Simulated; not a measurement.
# V_O (+1) in a 96-atom cell of SiO2 (P4_2/mnm), part 2 of 2

Wanted: the geometry of V_O at charge +1 in SiO2 (P4_2/mnm), and the states that it brings. We take a cell of 96 host atoms with 1 O taken out.

Plane-wave PAW DFT, r2SCAN; relaxation and single points of a defect supercell at fixed charge in a uniform background.

So far: Set-up; Relaxation, r2SCAN.

## (2) Relaxation, r2SCAN (continued)

Level of this step: plane-wave PAW DFT, r2SCAN; relaxation of all atoms of a defect supercell at fixed charge in a uniform background; PAW set soft_1.

Relaxation path:

| step | energy less that of the first step (eV) | largest force component (eV/Å) |
| --- | --- | --- |
| 1 | 0.0000 | 3.5773 |
| 2 | -2.9894 | 2.2214 |
| 3 | -4.7496 | 0.3390 |
| 4 | -4.7614 | 0.0616 |
| 5 | -4.7616 | 0.0410 |
| 6 | -4.7622 | 0.0193 |

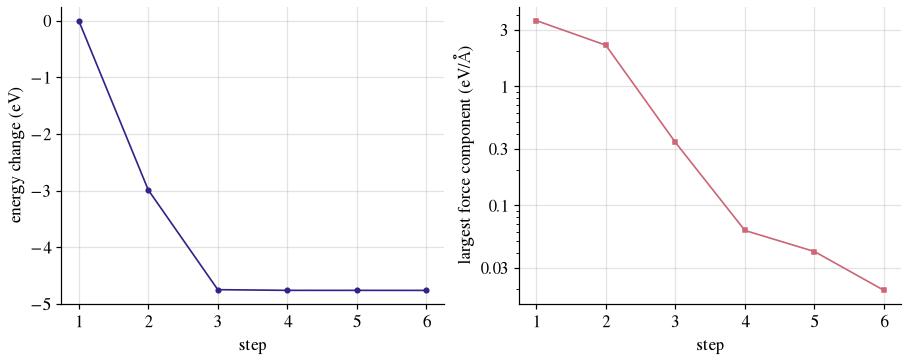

Energy and largest force along the relaxation.

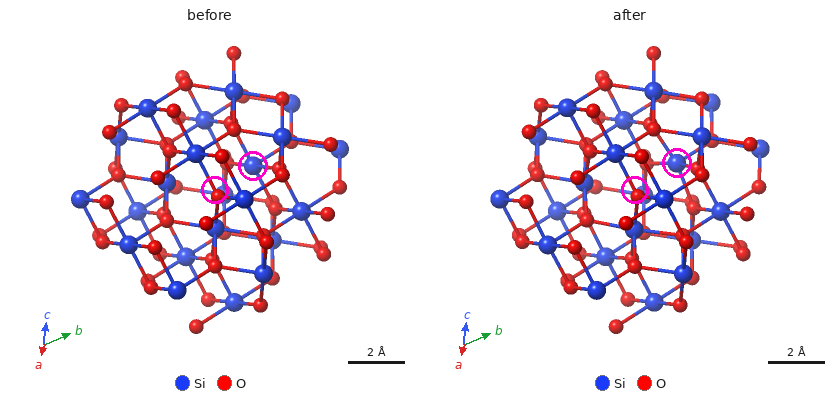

Before and after: the atoms that start within 5 Å of the centre. Si28, which moves most, is ringed if it is among them. A ring with no atom in it marks the empty centre.

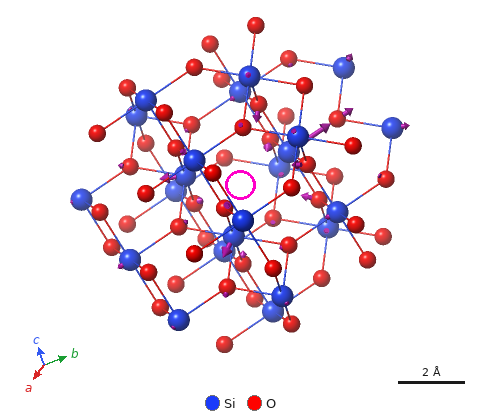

Displacements in the relaxation from the typed sites near the centre, exaggerated, the mean shift taken out; the longest in the cell stands for 0.19 Å. A ring marks the centre wherever it is empty.

The atoms that moved most (Å, from the sites as typed, ahead of the random displacement, the mean shift of all atoms taken out):

```csv
atom,dx,dy,dz,length
Si28,0.134,-0.134,0.000,0.189
Si84,-0.047,0.047,-0.040,0.077
Si74,-0.047,0.047,0.040,0.077
O11,0.040,-0.040,0.000,0.056
O44,-0.036,0.014,0.036,0.053
O53,-0.014,0.036,-0.036,0.053
O30,-0.011,0.035,0.035,0.051
O55,-0.035,0.011,-0.035,0.051
```

The largest force component ends at 0.0193 eV/Å, within the tolerance of 0.02 eV/Å. The energy fell by 4.76 eV, counted from the randomly displaced start.

Neighbours of the ideal centre at the end:

```
atom  distance (Å)
Si84         1.832
Si74         1.835
Si28         2.001
 O82         2.275
 O44         2.473
 O30         2.475
 O53         2.475
 O55         2.478
 O79         2.492
 O88         2.493
 O80         2.495
 O78         2.496
```

## (3) Single point on the relaxed structure

Defect states can disperse in a cell of this size, so the energy is taken again at a 2×2×2 shifted mesh, on the relaxed structure. This run also reports how far each state near the gap is spread, and the spin density at the nuclei.

The sampling is now a 2×2×2 shifted mesh.

Input file qp1_M1.point/input.yaml:

```yaml
crystal:
  checkpoint: "../qp1_M1.relax.run"
  host: checkpoint
total_charge: 1
basis:
  ecutwfc: 500
  xc_grid: 2
hamiltonian:
  xc: r2scan
  pseudopotentials: { kind: paw, paw: { folder: soft_1 } }
kpoints:
  mp_grid: { grid: [2, 2, 2], shift: [0.5, 0.5, 0.5] }
magnetization:
  spin_polarized: true
  initial_magnetization: 1
  spin_locking: { lock_magnetization: hard }
scf:
  occupations: { method: fermi_dirac, width: 0.01 }
  max_iter: 60
output:
  forces: true
  eigenvalues: true
  charged_corrections:
    epsilon: [3.41, 3.41, 3.58]
    static_epsilon: [11.6, 11.6, 9.01]
    defect_position: [0.528052, 0.721948, 0.375]
  eigenstates: { localisation: true }
  populations: true
  efg: {}
  band_densities: [{ bands: [v1, v1] }, { bands: [c1, c1] }]
  write_density: true
  write_potential: true
  volumetric_format: npy
checkpoint:
  read: "../qp1_M1.relax.run"
  write: "../qp1_M1.point.run"
  compress: false
  write_wavefunctions: false
  write_every: 100000
```

Started as:

```bash
dft run input.yaml --threads 8 --pin off --max-ram 22609MiB --backend cpu --events-out ev --progress --plain --runs-dir out
```

Numbers of over 12 decimals in the logs are rounded to 6 here.

Log:

```text
[...]
crystal.checkpoint: the structure is that of <dir>, a `relax` run, at its step 6: its result, under r2scan at a charge of 1 e; 95 atoms read, 0 with a starting moment; crystal.structure_sha256 for this input is
[...]
Crystal: 95 atoms, lattice volume = 747.688 Å³
Basis set: ecut = 500 eV, 18959 PW (Γ), exchange–correlation on 150×150×180 points (8 copies of the dense FFT grid, shifted against one another)
Bands: 348, of which v1, the nominal top of the filled ones, is band 253 counted from 1 (252 counted from 0)
Symmetry: 1 space group operations
[...]
k-points: 4 of 8 (time reversal used)
[...]
Stability of the state it starts from, as read at its close in the collinear treatment: not read, because the mixer in use, unlike msr1, does not test its closes by its own steps (another_mixer); its run was given moments
Starting moments: Σ|m| = 1 μB on 95 of 95 sites; this step starts from the density that it was given
[...]
SCF iter   8: F=-56388.787443 eV  HF=-56388.787443 eV  |F-HF|=1.64e-9  |Δ(HF+E_count)|=   1.24e-8  Δρ=5.81e-7 (↑5.45e-7 ↓5.81e-7)  dr2=4.13e-9  dr2_τ=9.55e-11  dr2_m=5.57e-11  M=1.000 μB ∫|m|=1.064 μB  ethr=1.37e-11  ⟨swp⟩=7.6  Hψ=14529  notcnv=0
SCF 1 converged in 8 iterations: F = -56388.787443 eV  dr2 = 4.13e-9
[...]
this state was not tested for a lower state beside it, because the mixer in use, unlike msr1, does not test its closes by its own steps (another_mixer; see scf.mixing.algorithm and scf.lower_state_search)
SCF converged after 8 iterations
Magnetization: 1.0000 μB (253.0000 up, 252.0000 down)
Absolute magnetization: 1.0674 μB (∫|ρ↑−ρ↓|, with the PAW one-centre terms)
[...]
Per-site moments (μB) at R_I (Å): [(0.000471441, 0.722232), (-6.828545543756744e-6, 0.714980), (6.097531366541566e-6, 0.725780), [... 92 left out ...]
Free energy (F): -56388.787443 eV
[...]
Internal energy: -56388.787443 eV  (E = F + TS)
E sigma→0 (E₀):  -56388.787443 eV
Fermi energy:    12.302559 (↑ 13.428654, ↓ 11.558132) eV
[...]
--- Forces (eV/Å), atoms counted from 1 ---
  atom   1  Si    -0.00710408     0.00861701    -0.00260224
  atom   2  Si     0.01184458    -0.00773686     0.00865941
  [... 25 atoms left out ...]
  atom  28  Si     0.01244032    -0.00882032    -0.00279313
  [... 1 atom left out ...]
  atom  30  O     -0.02150460    -0.00793361     0.01350132
  [... 13 atoms left out ...]
  atom  44  O      0.00723198    -0.01340341     0.00700922
  [... 8 atoms left out ...]
  atom  53  O      0.01133837    -0.00830513    -0.00606949
  [... 1 atom left out ...]
  atom  55  O      0.00480603     0.01874652    -0.01178879
  [... 18 atoms left out ...]
  atom  74  Si     0.00223878     0.00627358    -0.01531054
  [... 4 atoms left out ...]
  atom  79  O      0.02874182     0.02324606     0.00250912
  [... 2 atoms left out ...]
  atom  82  O     -0.03104357     0.03218290     0.00022599
  [... 1 atom left out ...]
  atom  84  Si    -0.00513434    -0.00065922     0.01344694
  [... 3 atoms left out ...]
  atom  88  O      0.00769155    -0.01608801    -0.00177557
  [... 7 atoms left out ...]
  max |Σ_I F_I| component: 6.42e-3 eV/Å
--- PAW observables at the nuclei: V_zz in 10²¹ V/m², potentials from the cell's mean, atoms counted from 1 ---
  [... 54 lines on atoms farther from the defect left out ...]
  atom  28  Si V_zz =    +2.833747   η = 0.2363   by run symmetry: allowed
            electrostatic potential = -1359.861467 V   contact ρ = 12844.455269 e/Å³   contact ρ_s (e/Å³): all electrons +0.173656, valence +0.171812
  [... 2 lines on atoms farther from the defect left out ...]
  atom  30  O  V_zz =    -9.955114   η = 0.1830   by run symmetry: allowed
[...]
atom  44  O  V_zz =    -9.949791   η = 0.1842   by run symmetry: allowed
[...]
atom  53  O  V_zz =    -9.950403   η = 0.1842   by run symmetry: allowed
[...]
atom  55  O  V_zz =    -9.956190   η = 0.1832   by run symmetry: allowed
[...]
atom  74  Si V_zz =    -1.591609   η = 0.0322   by run symmetry: allowed
[...]
atom  79  O  V_zz =   -11.169081   η = 0.2988   by run symmetry: allowed
[...]
atom  82  O  V_zz =   -12.729924   η = 0.2251   by run symmetry: allowed
[...]
atom  84  Si V_zz =    -1.593015   η = 0.0303   by run symmetry: allowed
[...]
atom  88  O  V_zz =   -11.169970   η = 0.3000   by run symmetry: allowed
[...]
F Makov-Payne    = n/a  (the rows are of the electrons' constant alone; dft place-levels tells what screens the charge)
[...]
--- Band table (eV; the first three rows and the last of 8) ---
[...]
[... further k-points left out ...]
--- Löwdin populations: 95 sites ---
  site symbol       q [e]    m [muB]
     0     Si      2.3329     0.0026
     1     Si      2.3295     0.0006
  [... 25 atoms left out ...]
    27     Si      2.3700     0.0765
  [... 1 atom left out ...]
    29      O      6.7183     0.0156
  [... 13 atoms left out ...]
    43      O      6.7182     0.0157
  [... 8 atoms left out ...]
    52      O      6.7182     0.0157
  [... 1 atom left out ...]
    54      O      6.7183     0.0156
  [... 18 atoms left out ...]
    73     Si      2.4860     0.2671
  [... 4 atoms left out ...]
    78      O      6.7226     0.0233
  [... 2 atoms left out ...]
    81      O      6.7133     0.0719
  [... 1 atom left out ...]
    83     Si      2.4859     0.2668
  [... 3 atoms left out ...]
    87      O      6.7226     0.0233
  [... 7 atoms left out ...]
  spilling = 0.011988 (of n_electrons = 505.000000)
--- Band densities, each state counted as filled ---
  window                                       electrons  max residual (eV)  cut levels
  bands: [v1, v1]                    1.000000 + 1.000000             4.1e-4           0
  bands: [c1, c1]                    1.000000 + 1.000000             2.7e-4           0
```

Wall time 3.6 min (8 threads of Arm Neoverse V2, shared host); peak memory 11 GiB; 25 min of CPU time.

The column dr2 measures how far the density is from self-consistency, as an energy; F and HF (Harris–Foulkes) agree once it is small.

Under r2SCAN at a 2×2×2 shifted mesh the largest force component on this structure is 0.04 eV/Å.

States next to the filling edge at the first k-point, on the run's own zero (eigenstates.tsv). The participation number counts the atoms that a state is spread over, of 95; bands count from 0.

| spin | band | energy (eV) | occupation | participation | largest share on | share |
| --- | --- | --- | --- | --- | --- | --- |
| down | 246 | 8.931 | 1.00 | 46.1 | O21 | 0.05 |
| down | 247 | 8.985 | 1.00 | 44.6 | O77 | 0.04 |
| down | 248 | 9.098 | 1.00 | 45.3 | O42 | 0.04 |
| down | 249 | 9.116 | 1.00 | 50.5 | O90 | 0.03 |
| down | 250 | 9.284 | 1.00 | 59.9 | O60 | 0.03 |
| down | 251 | 9.823 | 1.00 | 61.5 | O21 | 0.02 |
| down | 252 | 13.294 | 0.00 | 9.0 | Si74 | 0.21 |
| down | 253 | 16.723 | 0.00 | 12.2 | Si84 | 0.19 |
| down | 254 | 16.818 | 0.00 | 7.4 | Si28 | 0.33 |
| down | 255 | 17.084 | 0.00 | 64.5 | Si74 | 0.05 |
| down | 256 | 18.054 | 0.00 | 83.5 | Si13 | 0.02 |
| up | 247 | 8.981 | 1.00 | 42.9 | O77 | 0.05 |
| up | 248 | 9.092 | 1.00 | 45.2 | O67 | 0.04 |
| up | 249 | 9.108 | 1.00 | 50.3 | O90 | 0.04 |
| up | 250 | 9.276 | 1.00 | 59.2 | O60 | 0.03 |
| up | 251 | 9.815 | 1.00 | 61.3 | O21 | 0.02 |
| up | 252 | 11.236 | 1.00 | 8.7 | Si74 | 0.21 |
| up | 253 | 15.568 | 0.00 | 6.0 | Si74 | 0.28 |
| up | 254 | 16.238 | 0.00 | 5.5 | Si28 | 0.39 |
| up | 255 | 16.991 | 0.00 | 86.9 | Si3 | 0.02 |
| up | 256 | 18.044 | 0.00 | 84.0 | Si13 | 0.02 |
| up | 257 | 18.296 | 0.00 | 55.6 | Si4 | 0.06 |

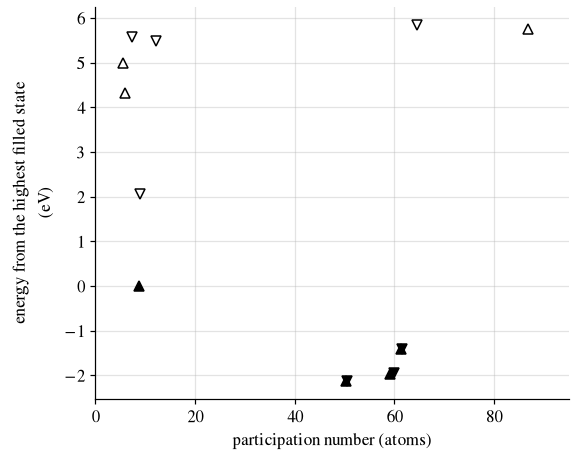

States next to the filling edge at the first k-point: energy against spread. Filled marks are occupied, open marks empty; triangles up and down are the spins.

Under r2SCAN at the first k-point of a 2×2×2 shifted mesh, the highest filled state is spin up, spread over 9 of 95 atoms, and the lowest empty one, 2.06 eV above it, is spin down, spread over 9 of 95 atoms.

Löwdin populations of the atoms near the centre, and their excess over far atoms of the same element, which can also hold differences between inequivalent host sites (the log counts sites from 0):

```
atom  distance from the centre (Å)  electrons  excess
Si84                          1.83      2.486   0.152
Si74                          1.84      2.486   0.152
Si28                          2.00      2.370   0.036
 O82                          2.28      6.713  -0.017
 O44                          2.47      6.718  -0.012
 O30                          2.47      6.718  -0.012
 O53                          2.48      6.718  -0.012
 O55                          2.48      6.718  -0.012
```

The largest moments in the atoms' spheres: O82 0.06, Si74 0.04, Si84 0.04, O80 0.02, O78 0.02, O88 0.02 μB.

Contact couplings A = (2/3) μ0 ge μB gN μN ρs / (2S h), for each element's most abundant magnetic isotope:

```csv
atom,isotope,distance from the centre (Å),contact spin density (e/Å³),A (MHz)
Si74,29Si,1.84,1.84,-242.9
Si84,29Si,1.83,1.84,-242.5
O82,17O,2.28,1.09,-97.7
Si52,29Si,4.13,0.301,-39.6
O78,17O,2.50,0.319,-28.6
O79,17O,2.49,0.319,-28.6
O80,17O,2.49,0.318,-28.5
O88,17O,2.49,0.318,-28.5
Si28,29Si,2.00,0.174,-22.9
O81,17O,2.67,0.126,-11.3
```

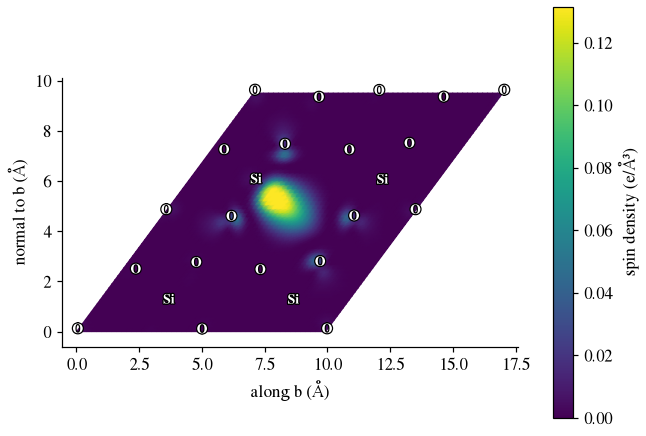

Spin density in the bc plane at fractional x = 0.528, through the centre, with atoms of O and Si within 0.45 Å of it.

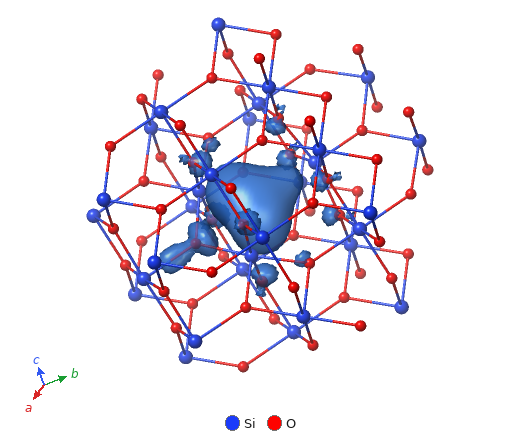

Surface of spin density = 0.023 e/Å³, which holds about 70 % of the integral of its size. Atoms within 5.5 Å of the centre are drawn.

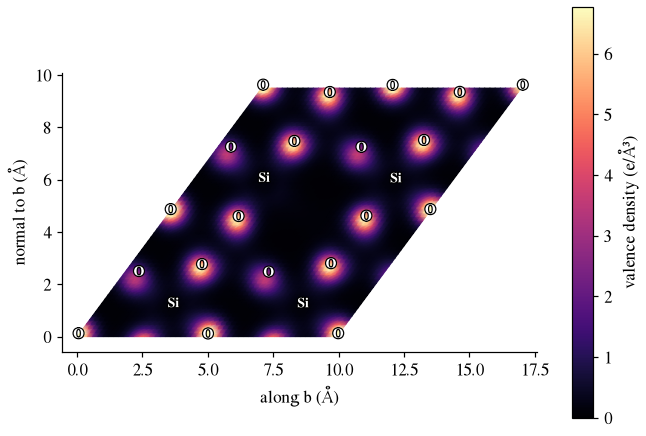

Valence density in the bc plane at fractional x = 0.528, through the centre, with atoms of O and Si within 0.45 Å of it. It is the smooth field of the valence electrons, not physical close to the nuclei.

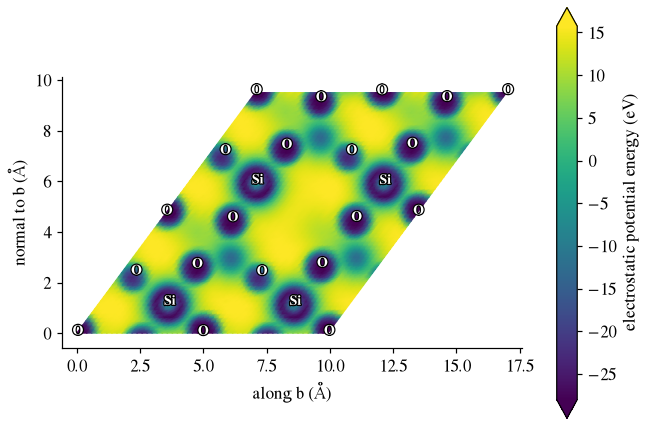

Electrostatic potential energy in the bc plane at fractional x = 0.528, through the centre, with atoms of O and Si within 0.45 Å of it. With pseudopotentials it is smooth inside the atoms' cores, unlike the true potential.

From the caveats of place-levels on the r2SCAN run of this state at a 2×2×2 shifted mesh, each cut to its opening words:

- charge +1 (1 μB): flagged: stability check not made

## (4) Results

* charge: +1
* total moment: 1.00 μB, locked in the input
* energy gained in the first finished relaxation of this state as set up: 4.76 eV, from the randomly displaced start
* largest displacement from the ideal sites: 0.19 Å
* atoms nearest to the centre: Si 1.83, Si 1.84, Si 2.00, O 2.28, O 2.47, O 2.47, O 2.48, O 2.48, O 2.49, O 2.49, O 2.49, O 2.50 Å
* correction by place-levels, image charge and alignment (r2SCAN): 0.06 eV
* highest filled state at the first k-point: spin up, spread over 9 of 95 atoms
* lowest empty state at the first k-point: 2.06 eV above it, spin down, spread over 9 of 95 atoms
* largest contact hyperfine coupling: -243 MHz (29Si, Si74)

**Reading.** At charge +1 the cell relaxes by 4.76 eV from its start (a figure that depends in part on that start) in its first finished relaxation; after the last one (r2SCAN) atoms stand up to 0.19 Å from the ideal sites; at the first k-point the highest filled state is spread over 9 of 95 atoms and the lowest empty one lies 2.06 eV above it. place-levels (r2SCAN) holds charge +1 at 1 μB, and puts (+2/+1) at 1.78 eV and (+1/0) at 2.03 eV above the valence top, with a gap of 6.53 eV. The energy fell by 4.762 eV from the randomly displaced start; against the sites as typed, Si28 ends farthest off, by 0.19 Å, once the mean shift is taken out. Against a neutral run at the same places, place-levels reads the difference in charge as narrow (0.80 Å where it is widest against the cell, wide from 1.37 Å); the carrier so read can be that of either run. What this leaves open: r2SCAN makes the gap too small and tends to spread out bound carriers.

[Logs are printed without paths, hosts, clocks, repeated set-up lines and the standing remarks that a program may print on its own settings, such as how far it seeks lower states.]

[Hosts, paths, dates, database ids (printed as entryN), source tags and the programs' standing remarks are cut or masked in the printed files.]

[A defect's name tells the site on which it was built; relaxed atoms can leave that site.]

[For some hosts the program warned that the k-mesh of the response run may be too coarse for force constants and the static dielectric constant; such warnings are not shown here.]
